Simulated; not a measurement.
# Lu2MgH6: single-point calculation

System: Lu2MgH6 (P-3m1, 27 atoms in the cell).
Method: DFT, PBEsol, plane waves, PAW, no spin polarisation.

The structure derives from an entry of the Crystallography Open Database. Figures and captions count atoms from 1; the log counts them from 0 in places.

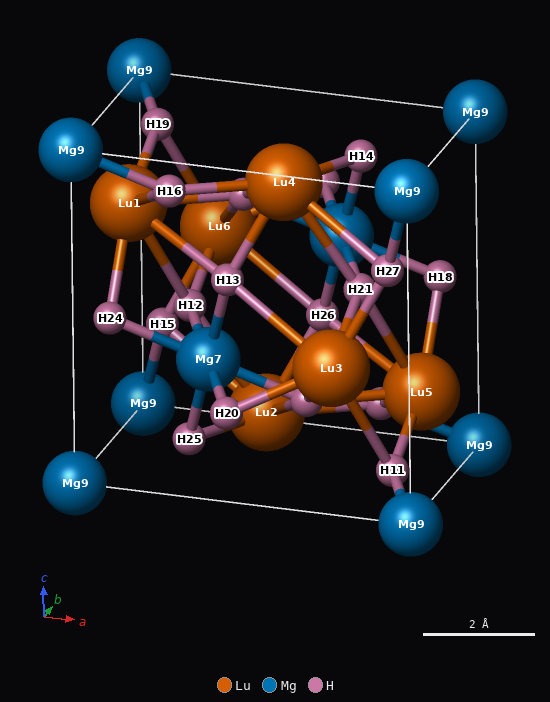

Fig. 1: The structure (ball-and-stick view of the cell of the calculation, seen slightly off an axis; atoms are numbered from 1 in the order of the input). An atom can appear more than once, as a periodic image.

Results in brief:

- outcome: converged
- space group (tolerance 0.01 Å): P-3m1 (164)
- electrons treated: 198
- free energy: −93694.8270 eV
- Fermi energy: 12.894 eV
- gap on the k-point mesh: none (metallic)
- pressure: −0.33 GPa
- largest force (length of the vector): 0.023 eV/Å
- hardware: 8 threads of Arm Neoverse V1, 24 GiB of memory available, shared host
- wall time: 2.8 s (CPU time 20 s)
- peak memory: 1.1 GiB

Settings chosen away from the usual ones: scf.occupations.method set to cold (from gaussian).

Input file:
```yaml
crystal:
  lattice:
    - [5.3004731131, 2.8e-09, 3.4258135994]
    - [-2.650236559, 4.5903443666, 3.4258135994]
    - [-2.6502365541, -4.5903443694, 3.4258135994]
  atoms:
    - { symbol: Lu, position: [0.0843555231, 0.4176888564, 0.7510221897] }
    - { symbol: Lu, position: [0.4176888564, 0.7510221897, 0.0843555231] }
    - { symbol: Lu, position: [0.7510221897, 0.0843555231, 0.4176888564] }
    - { symbol: Lu, position: [0.5823111436, 0.2489778103, 0.9156444769] }
    - { symbol: Lu, position: [0.9156444769, 0.5823111436, 0.2489778103] }
    - { symbol: Lu, position: [0.2489778103, 0.9156444769, 0.5823111436] }
    - { symbol: Mg, position: [0.3333333333, 0.3333333333, 0.3333333333] }
    - { symbol: Mg, position: [0.6666666667, 0.6666666667, 0.6666666667] }
    - { symbol: Mg, position: [0.0, 0.0, 1.0] }
    - { symbol: H, position: [0.5573644134, 0.941476776, 0.7494205947] }
    - { symbol: H, position: [0.8906977467, 0.2748101093, 0.082753928] }
    - { symbol: H, position: [0.2240310801, 0.6081434426, 0.4160872613] }
    - { symbol: H, position: [0.4160872613, 0.2240310801, 0.6081434426] }
    - { symbol: H, position: [0.7494205947, 0.5573644134, 0.941476776] }
    - { symbol: H, position: [0.082753928, 0.8906977467, 0.2748101093] }
    - { symbol: H, position: [0.2748101093, 0.082753928, 0.8906977467] }
    - { symbol: H, position: [0.6081434426, 0.4160872613, 0.2240310801] }
    - { symbol: H, position: [0.941476776, 0.7494205947, 0.5573644134] }
    - { symbol: H, position: [0.1093022533, 0.7251898907, 0.917246072] }
    - { symbol: H, position: [0.4426355866, 0.058523224, 0.2505794053] }
    - { symbol: H, position: [0.7759689199, 0.3918565574, 0.5839127387] }
    - { symbol: H, position: [0.3918565574, 0.5839127387, 0.7759689199] }
    - { symbol: H, position: [0.7251898907, 0.917246072, 0.1093022533] }
    - { symbol: H, position: [0.058523224, 0.2505794053, 0.4426355866] }
    - { symbol: H, position: [0.2505794053, 0.4426355866, 0.058523224] }
    - { symbol: H, position: [0.5839127387, 0.7759689199, 0.3918565574] }
    - { symbol: H, position: [0.917246072, 0.1093022533, 0.7251898907] }
basis:
  ecutwfc: 420
kpoints:
  mp_grid: { grid: [3, 3, 3] }
hamiltonian:
  xc: pbesol
scf:
  occupations: { method: cold, width: 0.05 }
output:
  forces: true
  eigenvalues: true
  stress: true
```

Run as:
```bash
dft run input.yaml --threads 8 --pin off --max-ram 14336MiB --backend cpu --events-out ev --progress --plain --runs-dir out
```

Output:
```
Engine: dft, aarch64-unknown-linux-gnu
Pseudopotentials: kind: paw
Pseudopotential: Lu, paw, valence charge 25, recommended cutoff 420 eV (normal), Lu.paw
Pseudopotential: Mg, paw, valence charge 10, recommended cutoff 420 eV (normal), Mg.paw
Pseudopotential: H, paw, valence charge 1, recommended cutoff 420 eV (normal), H.paw
Functional definition: PBEsol
  exchange = pbesol_x
  correlation = pbesol_c
Crystal: 27 atoms, lattice volume = 250.060 Å³
Basis set: ecut = 420 eV, 4883 PW (Γ), exchange–correlation on 90×90×90 points (8 copies of the dense FFT grid, shifted against one another)
Bands: 126, of which v1, the nominal top of the filled ones, is band 99 counted from 1 (98 counted from 0)
Symmetry: 18 space group operations
Space group: P-3m1 (ITA 164), of the structure as read, at distance tolerance 6.3e-5 Å
k-points: 6 of 27
Non-local potential: Lu, projectors of the file, l = 0: 3, l = 1: 2, l = 2: 2, l = 3: 3
Non-local potential: Mg, projectors of the file, l = 0: 3, l = 1: 2, l = 2: 1
Non-local potential: H, projectors of the file, l = 0: 2, l = 1: 1
PAW form: soft (Blöchl's): semilocal exchange-correlation on the pseudo side does not see the compensation charge
PAW frozen core: Lu, regenerated for the run's functional, and the local potential with it (the file was generated under x = pbe(κ = 0.804, μ = 0.2195149727645171), c = pbe(β = 0.06672455060314922))
PAW frozen core: Mg, regenerated for the run's functional, and the local potential with it (the file was generated under x = pbe(κ = 0.804, μ = 0.2195149727645171), c = pbe(β = 0.06672455060314922))
PAW one-centre angular grid: Lu, 590 points (default); XC on 64 Gauss nodes
PAW one-centre angular grid: Mg, 110 points (default); XC on 64 Gauss nodes
PAW one-centre angular grid: H, 110 points (default); XC on 64 Gauss nodes
Initial density: superposition of atomic densities (neutral atoms: chi_scale 0, normalization atom), corrected by the library's trained network
Initial wavefunctions: pseudopotential atomic-orbital guess
Functional: x = pbesol(κ = 0.804, μ = 0.12345679012345678), c = pbesol(β = 0.046)
SCF iter   1: F=—  HF=-93694.932599 eV  |F-HF|=—  |Δ(HF+E_count)|=         —  Δρ=1.14e-2  dr2=3.36e-1  ethr=1.77e-3  ⟨swp⟩=6.3  Hψ=3785  notcnv=0  defer=39
preconditioner: auto → Resta (q_TF=auto, 2.624 Å⁻¹)  ε∞=6.1  [insulator: Δε(μ)=0.246 eV  Ē_g=13.176 eV  σ=0.050 eV  W_gap=0.88  n_scr=80 (ndim 8)  ℏωp=29.9 eV  f_vac=0.000  D(μ)=8.22/eV (n_scr^D=74)  ε∞_Penn≈6.1]
SCF iter   2: F=—  HF=-93694.853388 eV  |F-HF|=—  |Δ(HF+E_count)|=   7.92e-2  S|Δr|=    0.00e0  Δρ=5.65e-3  dr2=8.81e-2  ethr=1.70e-4  ⟨swp⟩=2.2  Hψ=1503  notcnv=0  defer=114
SCF iter   3: F=—  HF=-93694.827424 eV  |F-HF|=—  |Δ(HF+E_count)|=   2.60e-2  S|Δr|=    0.00e0  Δρ=7.36e-4  dr2=1.04e-3  ethr=4.45e-5  ⟨swp⟩=2.2  Hψ=1051  notcnv=0  defer=42
automatic band count: iteration 3 solves 114 bands in place of 126: the levels show a gap, and the empty bands left out lie too high to hold charge; the band table lists the bands solved (type scf.n_extra_bands for more)
SCF iter   4: F=—  HF=-93694.827913 eV  |F-HF|=—  |Δ(HF+E_count)|=   4.89e-4  S|Δr|=    0.00e0  Δρ=3.97e-4  dr2=2.82e-4  ethr=5.26e-7  ⟨swp⟩=3.0  Hψ=1649  notcnv=0  defer=42
SCF iter   5: F=—  HF=-93694.827303 eV  |F-HF|=—  |Δ(HF+E_count)|=   6.10e-4  S|Δr|=    0.00e0  Δρ=1.34e-4  dr2=3.84e-5  ethr=1.43e-7  ⟨swp⟩=3.0  Hψ=1695  notcnv=0  defer=42
SCF iter   6: F=—  HF=-93694.827025 eV  |F-HF|=—  |Δ(HF+E_count)|=   2.78e-4  S|Δr|=    0.00e0  Δρ=2.58e-5  dr2=1.47e-6  ethr=1.94e-8  ⟨swp⟩=2.7  Hψ=1318  notcnv=0  defer=51
SCF iter   7: F=—  HF=-93694.827027 eV  |F-HF|=—  |Δ(HF+E_count)|=   1.35e-6  S|Δr|=    0.00e0  Δρ=1.10e-5  dr2=3.63e-7  ethr=7.43e-10  ⟨swp⟩=3.3  Hψ=1530  notcnv=0  defer=51
SCF iter   8: F=-93694.827027 eV  HF=-93694.827027 eV  |F-HF|=1.63e-9  |Δ(HF+E_count)|=   2.27e-7  S|Δr|=    0.00e0  Δρ=2.21e-6  dr2=9.39e-9  ethr=5.05e-11  ⟨swp⟩=14.2  Hψ=4393  notcnv=0
SCF 1 converged in 8 iterations: F = -93694.827027 eV  dr2 = 9.39e-9
  greatest PAW one-centre occupation: 1.000 electrons in one spin orbital (limit 2), on the Mg atom at site 8 (counted from 0), in its partial waves of l = 0
SCF converged after 8 iterations
Stability not checked: this state was not tested for a lower state beside it, because cold or Methfessel-Paxton smearing, or corrected tetrahedra, fill the levels in a way that the test cannot read (fill_not_monotonic; see scf.lower_state_search)
Free energy (F): -93694.827027 eV
Harris-Foulkes:  -93694.827027 eV  (|F-HF|=1.63e-9)
Internal energy: -93694.822473 eV  (E = F + TS)
E sigma→0 (E₀):  -93694.825509 eV
Entropy (-TS):   -0.004553 eV (-0.169 meV/atom)
Fermi energy:    12.893608 eV
--- Per-component energies (eV) ---
  E_band       = -1036.747983
  E_kinetic    = 3011.587076
  E_local      = -46397.630439  (includes V_loc(G=0)·N_el)
  E_nonlocal   = 3795.356103
  E_hartree    = 19213.805935
  E_xc         = -1559.806374
  E_vxc        = -1885.173733  (∫ρ·V_xc dr)
  E_paw        = -44379.689724  (= ΣΔE_a)
  E_vpaw       = 2011.519572  (= ΣTr[D̂ρ^β])
  E_aug_tail   = -0.020600  (compensation charges beyond the density's cutoff)
  E_ewald      = -27385.754042
  E_core_change = 7.329593  (= ΣΔE_core)
  E_smearing   = -0.004553  (= −TS)
  E_closure    = -0.000000  (closes the sum)
  Σ components = -93694.827027   (vs F -93694.827027, Δ=0.00e0)
--- Forces (eV/Å), atoms counted from 1 ---
  atom   1  Lu     0.00000000    -0.00000000     0.02344811
  atom   2  Lu     0.00000000    -0.00000000     0.02344811
  atom   3  Lu     0.00000000    -0.00000000     0.02344811
  atom   4  Lu    -0.00000000     0.00000000    -0.02344811
  atom   5  Lu    -0.00000000     0.00000000    -0.02344811
  atom   6  Lu    -0.00000000     0.00000000    -0.02344811
  atom   7  Mg    -0.00000000     0.00000000     0.00000000
  atom   8  Mg     0.00000000    -0.00000000    -0.00000000
  atom   9  Mg    -0.00000000    -0.00000000     0.00000000
  atom  10  H     -0.00367355     0.00128224    -0.00633528
  atom  11  H     -0.00367355     0.00128224    -0.00633528
  atom  12  H     -0.00367355     0.00128224    -0.00633528
  atom  13  H      0.00072632    -0.00382251    -0.00633528
  atom  14  H      0.00072632    -0.00382251    -0.00633528
  atom  15  H      0.00072632    -0.00382251    -0.00633528
  atom  16  H      0.00294723     0.00254027    -0.00633528
  atom  17  H      0.00294723     0.00254027    -0.00633528
  atom  18  H      0.00294723     0.00254027    -0.00633528
  atom  19  H      0.00367355    -0.00128224     0.00633528
  atom  20  H      0.00367355    -0.00128224     0.00633528
  atom  21  H      0.00367355    -0.00128224     0.00633528
  atom  22  H     -0.00294723    -0.00254027     0.00633528
  atom  23  H     -0.00294723    -0.00254027     0.00633528
  atom  24  H     -0.00294723    -0.00254027     0.00633528
  atom  25  H     -0.00072632     0.00382251     0.00633528
  atom  26  H     -0.00072632     0.00382251     0.00633528
  atom  27  H     -0.00072632     0.00382251     0.00633528
  max |Σ_I F_I| component: 2.60e-17 eV/Å
--- Stress (GPa, compression-positive) ---
       -0.101831       0.000000       0.000000
       -0.000000      -0.101831       0.000000
       -0.000000       0.000000      -0.782942
  P = ⅓ Tr σ = -0.3289 GPa (-3.289 kbar)
--- Band table (eV; the first three rows and the last of 6) ---
  k-point 0: bands = ["-63.5688", "-63.5686", "-63.5686", "-43.7929", "-43.7707", "-43.7707", "-43.7707", "-43.7707", "-43.7674", "-30.5379", "-30.5379", "-30.5322", "-30.5078", "-30.5078", "-30.5072", "-30.5072", "-30.5072", "-30.5072", "-14.6918", "-14.6918", "-14.6918", "-14.6918", "-14.6833", "-14.6833", "-14.6206", "-14.6206", "-14.4554", "-14.4554", "-14.4551", "-14.4551", "-14.4525", "-14.4525", "-14.4525", "-14.4525", "-14.3894", "-14.2715", "2.1198", "5.4209", "5.4209", "5.9445", "5.9445", "5.9445", "5.9445", "6.5925", "6.5925", "6.6414", "7.1290", "7.1290", "7.1553", "7.1553", "7.1553", "7.1553", "7.2995", "7.2995", "7.3457", "7.3586", "7.3651", "7.3651", "7.3651", "7.3651", "7.3849", "7.3849", "7.4001", "7.4001", "7.4027", "7.4027", "7.4027", "7.4027", "7.4069", "7.4069", "7.4109", "7.4109", "7.4109", "7.4109", "7.4142", "7.4176", "7.4176", "7.4176", "7.4176", "7.4230", "7.4294", "7.4294", "7.4403", "7.4403", "7.4692", "7.4726", "7.5510", "7.5510", "8.1080", "8.1080", "8.1080", "8.1080", "8.1799", "8.1799", "9.4917", "9.4917", "11.3601", "12.3508", "12.3508", "13.3806", "13.3806", "13.3806", "13.3806", "14.3171", "14.3171", "14.8653", "14.8653", "15.0524", "15.0524", "15.2127", "15.2127", "15.2127", "15.2127", "16.2000"]
  k-point 1: bands = ["-63.5688", "-63.5687", "-63.5685", "-43.7888", "-43.7793", "-43.7705", "-43.7686", "-43.7686", "-43.7672", "-30.5395", "-30.5354", "-30.5331", "-30.5077", "-30.5077", "-30.5075", "-30.5075", "-30.5071", "-30.5071", "-14.7576", "-14.7488", "-14.6831", "-14.6689", "-14.6629", "-14.6423", "-14.5662", "-14.5527", "-14.4992", "-14.4755", "-14.4685", "-14.4637", "-14.4507", "-14.4453", "-14.4348", "-14.4186", "-14.4065", "-14.3244", "2.6331", "4.0060", "5.7079", "5.7955", "6.0104", "6.2198", "6.3356", "6.4047", "6.7270", "6.7852", "6.9638", "7.0662", "7.0789", "7.1342", "7.2115", "7.2301", "7.2682", "7.2756", "7.3518", "7.3587", "7.3680", "7.3705", "7.3716", "7.3765", "7.3793", "7.3869", "7.3880", "7.3911", "7.3916", "7.3929", "7.4003", "7.4017", "7.4064", "7.4081", "7.4102", "7.4125", "7.4125", "7.4134", "7.4163", "7.4198", "7.4203", "7.4221", "7.4244", "7.4287", "7.4296", "7.4405", "7.4481", "7.4515", "7.4571", "7.4776", "7.5073", "7.5572", "7.6322", "7.6639", "7.9321", "7.9814", "8.8701", "9.0942", "9.3673", "9.5017", "12.1267", "12.2822", "12.5018", "12.9455", "12.9656", "13.5360", "13.8481", "14.0533", "14.1290", "14.2898", "14.3023", "14.8742", "15.1712", "15.2176", "15.3207", "15.4696", "15.8969", "16.2709"]
  k-point 2: bands = ["-63.5688", "-63.5687", "-63.5685", "-43.7832", "-43.7822", "-43.7752", "-43.7689", "-43.7669", "-43.7667", "-30.5395", "-30.5354", "-30.5331", "-30.5077", "-30.5077", "-30.5075", "-30.5075", "-30.5071", "-30.5071", "-14.7519", "-14.7411", "-14.7087", "-14.6477", "-14.6457", "-14.6335", "-14.5528", "-14.5255", "-14.5102", "-14.5058", "-14.4999", "-14.4748", "-14.4562", "-14.4529", "-14.4225", "-14.4132", "-14.3829", "-14.3469", "3.2178", "4.1258", "4.3441", "5.5803", "5.9603", "6.3731", "6.5166", "6.6434", "6.6966", "6.9170", "6.9461", "6.9916", "7.1124", "7.1361", "7.2045", "7.2466", "7.2577", "7.2650", "7.3565", "7.3686", "7.3703", "7.3753", "7.3762", "7.3780", "7.3824", "7.3827", "7.3861", "7.3888", "7.3911", "7.3914", "7.3925", "7.3951", "7.4029", "7.4074", "7.4090", "7.4092", "7.4111", "7.4141", "7.4144", "7.4157", "7.4195", "7.4213", "7.4323", "7.4360", "7.4394", "7.4431", "7.4480", "7.4539", "7.4747", "7.4929", "7.4976", "7.5054", "7.6411", "7.7422", "7.8524", "7.8581", "8.7637", "8.8380", "9.5620", "10.3021", "12.3964", "12.6027", "12.6960", "12.9013", "12.9906", "13.4885", "13.7294", "13.7584", "13.8581", "14.3344", "14.6127", "15.0786", "15.0851", "15.1733", "15.2602", "15.3892", "15.4056", "15.7598"]
  k-point 5: bands = ["-63.5688", "-63.5687", "-63.5685", "-43.7841", "-43.7778", "-43.7733", "-43.7721", "-43.7698", "-43.7660", "-30.5395", "-30.5354", "-30.5331", "-30.5077", "-30.5077", "-30.5075", "-30.5075", "-30.5071", "-30.5071", "-14.7219", "-14.7083", "-14.7039", "-14.6700", "-14.6446", "-14.6324", "-14.5754", "-14.5466", "-14.5215", "-14.5162", "-14.5016", "-14.4824", "-14.4528", "-14.4356", "-14.4238", "-14.4055", "-14.3920", "-14.3402", "3.4748", "4.6945", "4.7117", "5.1053", "5.4169", "5.5462", "6.2401", "6.3320", "6.8808", "6.9627", "7.0332", "7.0335", "7.1502", "7.1675", "7.1981", "7.2193", "7.2263", "7.2498", "7.3608", "7.3623", "7.3745", "7.3748", "7.3751", "7.3787", "7.3793", "7.3845", "7.3847", "7.3873", "7.3891", "7.3946", "7.3947", "7.3966", "7.4015", "7.4021", "7.4057", "7.4089", "7.4152", "7.4155", "7.4156", "7.4167", "7.4170", "7.4195", "7.4266", "7.4275", "7.4370", "7.4373", "7.4374", "7.4429", "7.4516", "7.4693", "7.5500", "7.5862", "7.7165", "7.8119", "7.8487", "7.9665", "8.9501", "9.2336", "9.3151", "10.1736", "12.1093", "12.6224", "12.7256", "13.2593", "13.4016", "13.5791", "13.8412", "14.1341", "14.2382", "14.4064", "14.6259", "14.7147", "15.0311", "15.1910", "15.2265", "15.4085", "15.5535", "15.9147"]
```
